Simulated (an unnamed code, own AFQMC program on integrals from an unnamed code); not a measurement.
# CH₃Ge+ (singlet): quantum Monte Carlo beside coupled cluster, cc-pVDZ, part 2 of 2

unnamed code, Gaussian basis, and an in-house AFQMC program on its integrals; all values are calculated; cc-pVDZ, frozen cores. The steps go on from the part before.

## 12. Phaseless AFQMC, CISD trial on RHF

It reads the integrals that the CCSD(T) run on this determinant wrote.

Command:

```sh
$ afqmc ham --method phaseless --trial cisd --walkers 60 --populations 1 --least-time 40 --time-step 0.005 --steps-per-block 50 --equilibration-blocks 28 --max-blocks 300 --target-error 0.00038 --factor-cut 1e-05 --seed 9447 --release-times 0.24,0.51,0.99,1.62,2.4 --release-step 0.03 --release-every 4 --taylor-order 6
```

The program printed:

```text
orbitals 41  electrons 5 5  factors 334 of 589
reference energy -2114.66348588 Eh
CCSD correlation -0.23129865 Eh in 11 cycles, weight of the determinant in the CISD state 0.8824
energy of the start -2114.894784 Eh
 block  time / (1/Eh)  mean weight  energy / Eh
     1     0.250  0.9984  -2114.892079
     2     0.500  1.0027  -2114.892595
     3     0.750  0.9997  -2114.895458
     4     1.000  1.0008  -2114.897602
     5     1.250  1.0002  -2114.898023
     6     1.500  0.9996  -2114.899488
     7     1.750  0.9985  -2114.903039
     8     2.000  0.9977  -2114.907084
     9     2.250  1.0008  -2114.898512
    10     2.500  1.0024  -2114.898961
    13     3.250  1.0012  -2114.902906
    17     4.250  0.9993  -2114.899099
    21     5.250  1.0011  -2114.903104
    25     6.250  0.9984  -2114.903104
    29     7.250  0.9994  -2114.901189
    33     8.250  0.9989  -2114.896132
    37     9.250  0.9983  -2114.899689
    41    10.250  1.0002  -2114.900962
    45    11.250  1.0009  -2114.899417
    49    12.250  1.0013  -2114.911364
    53    13.250  0.9984  -2114.901452
    57    14.250  0.9987  -2114.902609
    61    15.250  0.9998  -2114.896584
    65    16.250  0.9996  -2114.905203
    69    17.250  1.0005  -2114.901230
    73    18.250  0.9996  -2114.897069
    77    19.250  0.9990  -2114.901883
    81    20.250  0.9992  -2114.900988
    85    21.250  1.0010  -2114.895747
    89    22.250  0.9989  -2114.908199
    93    23.250  1.0013  -2114.902236
    97    24.250  0.9999  -2114.911099
   101    25.250  0.9997  -2114.903418
   105    26.250  1.0007  -2114.899883
   109    27.250  1.0013  -2114.898421
   113    28.250  1.0017  -2114.899244
   117    29.250  0.9996  -2114.897995
   121    30.250  1.0013  -2114.901987
   125    31.250  1.0035  -2114.903635
   129    32.250  0.9973  -2114.901883
   133    33.250  1.0022  -2114.902032
   137    34.250  1.0017  -2114.907246
   141    35.250  1.0002  -2114.898538
   145    36.250  1.0018  -2114.899266
   149    37.250  1.0002  -2114.898402
   153    38.250  0.9983  -2114.901738
   157    39.250  0.9995  -2114.902292
   161    40.250  1.0011  -2114.910075
   165    41.250  1.0001  -2114.897862
   169    42.250  1.0007  -2114.902291
   173    43.250  1.0007  -2114.899947
   177    44.250  1.0006  -2114.909006
   181    45.250  1.0003  -2114.903105
   185    46.250  1.0000  -2114.904089
   189    47.250  1.0015  -2114.897086
   193    48.250  1.0010  -2114.909105
   197    49.250  1.0002  -2114.898954
blocks merged  error / Eh  count
     1  0.000292  170
     2  0.000317  85
     4  0.000370  42
     8  0.000374  21
    16  0.000466  10
released: time / (1/Eh)  energy / Eh  error  mean overlap
  0.24  -2114.902618  0.000509  0.9903
  0.51  -2114.902690  0.000566  0.9874
  0.99  -2114.901916  0.000407  0.9946
  1.62  -2114.901798  0.000634  0.9959
  2.40  -2114.901975  0.000592  0.9634
energy -2114.901526 +/- 0.000374 Eh
```

Energy -57549.4023 ± 0.0102 eV. Caveats: constraint bias not in the error.

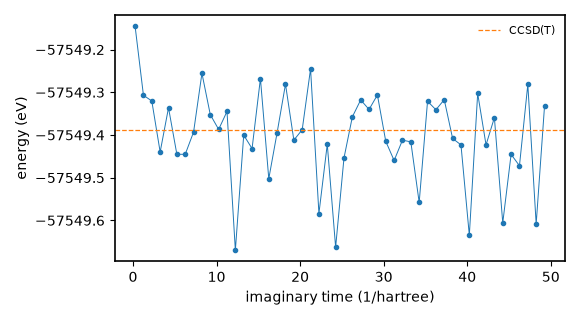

Block energies along the walk.

## 13. Phaseless AFQMC, single-determinant trial on RHF

It reads the integrals that the CCSD(T) run on this determinant wrote.

Command:

```sh
$ afqmc ham --method phaseless --trial hf --walkers 120 --populations 1 --least-time 40 --time-step 0.005 --steps-per-block 20 --equilibration-blocks 112 --max-blocks 600 --target-error 0.00114 --factor-cut 1e-05 --seed 2022 --taylor-order 6
```

The program printed:

```text
orbitals 41  electrons 5 5  factors 334 of 589
reference energy -2114.66348588 Eh
CCSD correlation -0.23129865 Eh in 11 cycles, weight of the determinant in the CISD state 0.8824
energy of the start -2114.663486 Eh
 block  time / (1/Eh)  mean weight  energy / Eh
     1     0.100  1.0019  -2114.709324
     2     0.200  1.0009  -2114.745218
     3     0.300  1.0033  -2114.769481
     4     0.400  1.0023  -2114.800546
     5     0.500  1.0011  -2114.816678
     6     0.600  0.9996  -2114.836200
     7     0.700  1.0019  -2114.855236
     8     0.800  1.0021  -2114.850776
     9     0.900  1.0002  -2114.857687
    10     1.000  1.0016  -2114.873055
    18     1.800  1.0010  -2114.891496
    35     3.500  1.0010  -2114.898576
    52     5.200  0.9982  -2114.904906
    69     6.900  1.0018  -2114.921631
    86     8.600  0.9976  -2114.897808
   103    10.300  1.0013  -2114.920636
   120    12.000  0.9994  -2114.933712
   137    13.700  1.0000  -2114.899577
   154    15.400  0.9987  -2114.894128
   171    17.100  1.0011  -2114.922246
   188    18.800  0.9993  -2114.899267
   205    20.500  1.0017  -2114.910179
   222    22.200  1.0017  -2114.883778
   239    23.900  1.0010  -2114.924990
   256    25.600  1.0020  -2114.905337
   273    27.300  0.9989  -2114.891318
   290    29.000  1.0009  -2114.881622
   307    30.700  1.0009  -2114.902741
   324    32.400  1.0013  -2114.910704
   341    34.100  1.0010  -2114.924211
   358    35.800  1.0009  -2114.912960
   375    37.500  0.9991  -2114.887091
   392    39.200  1.0023  -2114.908805
   409    40.900  0.9992  -2114.896792
   426    42.600  0.9996  -2114.898959
   443    44.300  1.0003  -2114.915734
   460    46.000  1.0008  -2114.909207
   477    47.700  1.0026  -2114.899667
   494    49.400  1.0017  -2114.907198
   511    51.100  0.9987  -2114.880951
   528    52.800  0.9999  -2114.914596
   545    54.500  0.9992  -2114.913162
   562    56.200  0.9981  -2114.891538
   579    57.900  0.9982  -2114.899285
   596    59.600  0.9988  -2114.906111
   613    61.300  0.9997  -2114.905744
   630    63.000  1.0002  -2114.909342
   647    64.700  1.0003  -2114.895323
   664    66.400  1.0023  -2114.898296
   681    68.100  1.0003  -2114.892203
   698    69.800  0.9989  -2114.896887
blocks merged  error / Eh  count
     1  0.000615  600
     2  0.000795  300
     4  0.000965  150
     8  0.001164  75
    16  0.001229  37
    32  0.001501  18
    64  0.001683  9
energy -2114.900386 +/- 0.001501 Eh
```

Energy -57549.3713 ± 0.0408 eV. Caveats: constraint bias not in the error.

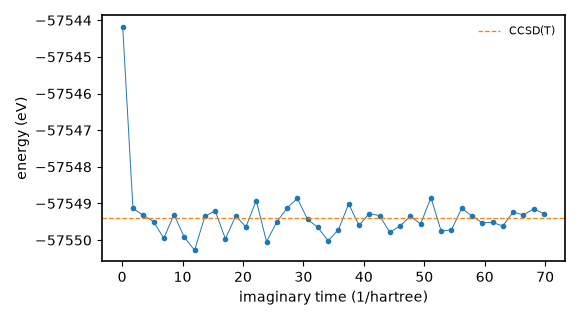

Block energies along the walk.

## 14. Free-projection AFQMC, CISD trial on RHF

It reads the integrals that the CCSD(T) run on this determinant wrote.

Command:

```sh
$ afqmc ham --method free --trial cisd --walkers 60 --time-step 0.03 --max-blocks 80 --target-error 0.00038 --factor-cut 1e-05 --seed 9733 --times 0,0.21,0.42,0.81,1.2,1.8,2.4,3 --taylor-order 8
```

The program printed:

```text
orbitals 41  electrons 5 5  factors 334 of 589
reference energy -2114.66348588 Eh
CCSD correlation -0.23129865 Eh in 11 cycles, weight of the determinant in the CISD state 0.8824
repeat  energy at the last time / Eh  error
    10  -2114.902041  0.001014
    20  -2114.902445  0.000667
    30  -2114.903597  0.000720
    40  -2114.903236  0.000738
    50  -2114.902901  0.000623
    60  -2114.902270  0.000597
    70  -2114.902385  0.000533
    80  -2114.902271  0.000503
time / (1/Eh)  energy / Eh  error  mean overlap
  0.00  -2114.894129  0.000268  1.1297
  0.21  -2114.897649  0.000292  1.1317
  0.42  -2114.899340  0.000275  1.1262
  0.81  -2114.900755  0.000259  1.1277
  1.20  -2114.901587  0.000304  1.1304
  1.80  -2114.901424  0.000355  1.1408
  2.40  -2114.901894  0.000338  1.1527
  3.00  -2114.902271  0.000503  1.1602
energy -2114.902271 +/- 0.000503 Eh
```

Energy -57549.4226 ± 0.0137 eV. Caveats: remainder of the start not in the error.

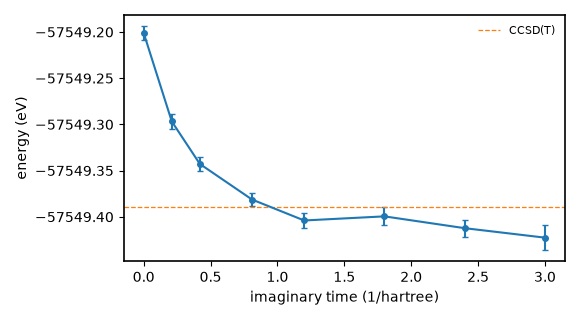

Energy against projection time, with error bars.

## 15. UHF

Input file in.yaml:

```yaml
crystal:
  periodic: [false, false, false]
  atoms:
    - {symbol: Ge, position_ang: [0.000048, 0.000000, 0.354437]}
    - {symbol: C, position_ang: [0.010265, 0.000000, -1.634875]}
    - {symbol: H, position_ang: [-1.051269, -0.000009, -1.923563]}
    - {symbol: H, position_ang: [0.462733, 0.894528, -2.069318]}
    - {symbol: H, position_ang: [0.462748, -0.894520, -2.069318]}
basis:
  gaussian: {orbitals: cc-pVDZ}
total_charge: 1
magnetization: {spin_polarized: true, initial_magnetization: 0}
hamiltonian: {xc: hf}
output: {orbitals: {seedname: orbitals}}
```

Command:

```sh
$ dft run in.yaml --threads 1 --pin off --events-out ev --progress --plain --max-ram 1843MiB
```

The program printed:

```text
Functional definition: HF
  name "HF"
  cite "Fock, Z. Phys. 61, 126 (1930) doi:10.1007/BF01340294"
  parent pbe
  exchange = exact_x
  correlation = 0
589 factors; integrals over basis functions are off by at most 9.8e-4 eV
mean field evaluation 1: about -57537.2906 eV, gradient 3.1e1 eV
mean field evaluation 2: about -57537.2915 eV, gradient 3.1e1 eV
mean field evaluation 4: about -57542.8737 eV, gradient 1.8e0 eV
mean field evaluation 8: about -57542.9249 eV, gradient 1.1e-2 eV
mean field evaluation 16: about -57542.4512 eV, gradient 2.6e0 eV
mean field evaluation 32: about -57542.0412 eV, gradient 4.3e0 eV
mean field evaluation 64: about -57541.3177 eV, gradient 1.7e1 eV
mean field -57542.92489456 eV, -2114.6634858797 hartree, gradient 5.9e-6 eV, S^2 0.000000; 0 other end points of the search recorded, 0 dependent functions left out
reference -57542.92489456 eV, -2114.6634858797 hartree; 20, 20 occupied and 36, 36 virtual orbitals, 589 factors
Total energy: -57542.92489456 eV, -2114.6634858797 hartree
```

Run time: 1.4 s. Hardware: 1 thread of Arm Neoverse V1, shared host; peak memory 0.32 GiB.

From the report: ⟨S²⟩ of the determinant 0.000 (pure singlet: 0.00).

## 16. All levels side by side

On the RHF determinant, counted from CCSDT(Q) (a yardstick, not exact):

```tsv
level	energy (eV)	from CCSDT(Q) (kJ/mol)	statistical error (kJ/mol)
HF	-57542.9249	+626.5	
MP2	-57548.3413	+103.9	
CCSD	-57549.2189	+19.2	
CCSD(T)	-57549.3889	+2.8	
CCSDT(Q)	-57549.4183	0.0	
Phaseless AFQMC, CISD trial, step 0.005, 60 walkers	-57549.4023	+1.5	1.0
Phaseless AFQMC, single-determinant trial, step 0.005, 120 walkers	-57549.3713	+4.5	3.9
Free-projection AFQMC, CISD trial, step 0.03, 60 walkers	-57549.4226	-0.4	1.3
```

The functionals' totals stand on their own zeros and serve differences with other points: PBE -57584.468 eV; r2SCAN -57593.357 eV; PBE0 -57586.082 eV; B3LYP -57595.984 eV; wB97M-V -57590.836 eV; B2PLYP -57582.048 eV.

## 17. Outcome

This closing draws on all 2 parts.

| quantity | value |
| --- | --- |
| CCSD(T) on RHF from CCSDT(Q) | +2.8 kJ/mol |
| Phaseless AFQMC, CISD trial on RHF from CCSDT(Q) | +1.5 ± 1.0 kJ/mol |
| Phaseless AFQMC, single-determinant trial on RHF from CCSDT(Q) | +4.5 ± 3.9 kJ/mol |
| Free-projection AFQMC, CISD trial on RHF from CCSDT(Q) | -0.4 ± 1.3 kJ/mol |

In words: On RHF the phaseless walk with the CISD trial lies +1.5 kJ/mol from CCSDT(Q), within three error bars. Free projection has no constraint; at the last time it gives -0.4 ± 1.3 kJ/mol. Error bars are statistical and leave out the constraint, the time step and what remains of the start.
